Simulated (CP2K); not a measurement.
# ClF (chlorine monofluoride): PM3

Aim: the vertical singlet–triplet gap of ClF (chlorine monofluoride) at PM3, from 2 runs. 

The calculation is run with CP2K 2026.2.

10 further runs of the same task are left out: 5 that didn't finish, 5 set aside as unsound or not needed.

**Measured values to compare with.**

From NIST CCCBDB, for the gas: dipole moment 0.88 D.

The results are compared with them further down.

## (1) The structure to begin with

ClF: 2 atoms, total charge 0, spin state singlet. As SMILES, `FCl`. The coordinates come from a PBE0-D4/def2-TZVP relaxation.

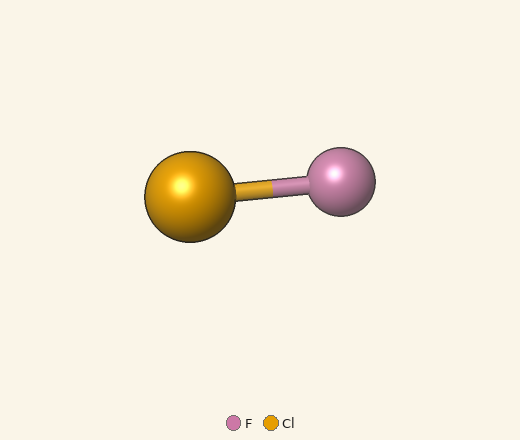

Viewed from a chosen angle; fluorine pink, chlorine amber.

## (2) A single-point energy at PM3

Input file calc.inp:

```
&GLOBAL
   PROJECT calc
   RUN_TYPE ENERGY
   PRINT_LEVEL MEDIUM
&END GLOBAL

&FORCE_EVAL
   METHOD QS
   &DFT
      &QS
         METHOD PM3
         EPS_DEFAULT 1.0E-10
         &SE
            &COULOMB
               CUTOFF [angstrom] 50
               RC_RANGE [angstrom] 0
            &END COULOMB
            &EXCHANGE
               CUTOFF [angstrom] 50
               RC_RANGE [angstrom] 0
            &END EXCHANGE
         &END SE
      &END QS
      &POISSON
         PERIODIC NONE
         POISSON_SOLVER ANALYTIC
      &END POISSON
      &SCF
         SCF_GUESS ATOMIC
         EPS_SCF 1.0E-06
         MAX_SCF 150
         ADDED_MOS 8
         &DIAGONALIZATION
            ALGORITHM STANDARD
         &END DIAGONALIZATION
         &MIXING
            METHOD DIRECT_P_MIXING
            ALPHA 0.4
         &END MIXING
      &END SCF
      &PRINT
         &MOMENTS
            PERIODIC F
            REFERENCE COM
            MAX_MOMENT 1
         &END MOMENTS
         &MO ON
            ENERGIES T
            OCCUPATION_NUMBERS T
            NDIGITS 6
            &EACH
               QS_SCF 0
            &END EACH
            ADD_LAST NUMERIC
         &END MO
         &HIRSHFELD OFF
         &END HIRSHFELD
      &END PRINT
   &END DFT
   &SUBSYS
      &CELL
         ABC 12 12 13.6
         PERIODIC NONE
      &END CELL
      &COORD
         SCALED T
         F    0.50000000   0.50000000   0.44045331
         Cl   0.50000000   0.50000000   0.55954669
      &END COORD
   &END SUBSYS
&END FORCE_EVAL
```

On the command line:

```console
OMP_NUM_THREADS=1 cp2k.psmp -i calc.inp -o calc.out
```

Output:

```text
CP2K| version string:                                       CP2K version 2026.2
[...]
 GLOBAL| Method name                                                        CP2K
[...]
 GLOBAL| Run type                                                         ENERGY
[...]
 *** WARNING in qs_environment.F:2210 :: More added MOs requested than     ***
 *** available. The full set of unoccupied MOs will be used. Use           ***
 *** 'ADDED_MOS -1' to always use all available MOs and to get rid of this ***
[...]
                             - Atoms:                                          2
[...]
                             - Spherical basis functions:                      8
[...]
 Number of electrons:                                                         14
[...]
     1 P_Mix/Diag. 0.40E+00    0.0     1.22671083       -26.6572253247 -2.67E+01
[...]
    12 DIIS/Diag.  0.46E-07    0.0     0.00000010       -27.7718295510 -4.69E-09
  *** SCF run converged in    12 steps ***
  Core-core repulsion energy [eV]:                            362.92048054780201
  Core Hamiltonian energy [eV]:                             -1239.36563522185770
  Two-electron integral energy [eV]:                          241.47048072777326
  Electronic energy [eV]:                                   -1118.63039485797117
  Total energy [eV]:                                         -755.70991431016910
  Atomic reference energy [eV]:                               754.78839014647929
  Heat of formation [kcal/mol]:                               -21.25085373872037
[...]
 SE_DIPOLE| Moment [Debye]          0.00000000       0.00000000      -1.49129535
 SE_DIPOLE| Derivative [a.u.]       0.00000000       0.00000000       0.00000000
 ENERGY| Total FORCE_EVAL ( QS ) energy [hartree]            -27.771829550965258
[...]
```

Wall time 0.26 s (1 thread of Arm Neoverse V1, shared host).

## (3) The triplet at the same level

Input file mol.inp:

```
&GLOBAL
   PROJECT_NAME mol
   RUN_TYPE ENERGY
   PRINT_LEVEL MEDIUM
&END

&FORCE_EVAL
   METHOD QS
   &DFT
      CHARGE 0
      MULTIPLICITY 3
      UKS T
      &QS
         METHOD PM3
         EPS_DEFAULT 1.0E-10
         &SE
            &COULOMB
               CUTOFF [angstrom] 50
               RC_RANGE [angstrom] 0
            &END
            &EXCHANGE
               CUTOFF [angstrom] 50
               RC_RANGE [angstrom] 0
            &END
         &END
      &END
      &POISSON
         PERIODIC NONE
         POISSON_SOLVER ANALYTIC
      &END
      &SCF
         SCF_GUESS ATOMIC
         EPS_SCF 1.0E-06
         MAX_SCF 150
         ADDED_MOS 8
         &DIAGONALIZATION
            ALGORITHM STANDARD
         &END
         &MIXING
            METHOD DIRECT_P_MIXING
            ALPHA 0.4
         &END
      &END
      &PRINT
         &MOMENTS
            PERIODIC F
            REFERENCE COM
            MAX_MOMENT 1
         &END
         &MO ON
            ENERGIES T
            OCCUPATION_NUMBERS T
            NDIGITS 6
            &EACH
               QS_SCF 0
            &END
            ADD_LAST NUMERIC
         &END
         &HIRSHFELD OFF
         &END
      &END
   &END
   &SUBSYS
      &CELL
         ABC [angstrom] 12 12 13.6
         PERIODIC NONE
      &END
      &COORD
         SCALED T
         F    0.50000000   0.50000000   0.44045331
         Cl   0.50000000   0.50000000   0.55954669
      &END
   &END
&END
```

On the command line:

```console
OMP_NUM_THREADS=1 cp2k.psmp -i mol.inp -o mol.out
```

Output:

```text
CP2K| version string:                                       CP2K version 2026.2
[...]
 GLOBAL| Method name                                                        CP2K
[...]
 GLOBAL| Run type                                                         ENERGY
[...]
 *** WARNING in qs_environment.F:2191 :: More ADDED_MOs requested for beta ***
 *** spin than available.                                                  ***
 *** WARNING in qs_environment.F:2210 :: More added MOs requested than     ***
 *** available. The full set of unoccupied MOs will be used. Use           ***
 *** 'ADDED_MOS -1' to always use all available MOs and to get rid of this ***
[...]
                             - Atoms:                                          2
[...]
                             - Spherical basis functions:                      8
[...]
 Number of electrons:                                                          8
[...]
     1 P_Mix/Diag. 0.40E+00    0.0     0.81786711       -26.6572253247 -2.67E+01
[...]
    16 DIIS/Diag.  0.17E-06    0.0     0.00000034       -27.6477941370 -7.59E-12
  *** SCF run converged in    16 steps ***
  Core-core repulsion energy [eV]:                            362.92048054780201
  Core Hamiltonian energy [eV]:                             -1241.75910780544814
  Two-electron integral energy [eV]:                          253.00777641589883
  Electronic energy [eV]:                                   -1115.25521959749881
  Total energy [eV]:                                         -752.33473904969674
  Atomic reference energy [eV]:                               754.78839014647929
  Heat of formation [kcal/mol]:                                56.58254296316898
[...]
 SE_DIPOLE| Moment [Debye]         -0.00000000      -0.00000000      -2.45385608
 SE_DIPOLE| Derivative [a.u.]       0.00000000       0.00000000       0.00000000
 ENERGY| Total FORCE_EVAL ( QS ) energy [hartree]            -27.647794137027311
[...]
```

Wall time 0.28 s (1 thread of Arm Neoverse V1, shared host).

## (4) Results

Level: PM3.

| quantity | value |
| --- | --- |
| singlet: total energy | -27.77183 Eh |
| singlet: dipole moment | 1.49 D |
| singlet: HOMO energy | -11.18 eV |
| singlet: LUMO energy | 0.25 eV |
| singlet: HOMO–LUMO gap | 11.43 eV |
| singlet: heat of formation | -21.3 kcal/mol |
| triplet: total energy | -27.64779 Eh |
| triplet: dipole moment | 2.45 D |
| triplet: HOMO energy (highest over α and β) | -8.06 eV |
| triplet: LUMO energy (lowest over α and β) | -3.35 eV |
| triplet: heat of formation | 56.6 kcal/mol |
| vertical energy of the triplet above the singlet | 3.375 eV |

At this shape the triplet lies 3.38 eV (78 kcal/mol) above the singlet. Experiment gives 0.88 D for the dipole moment (NIST CCCBDB), so the computed value is 0.61 D (69 %) too high.
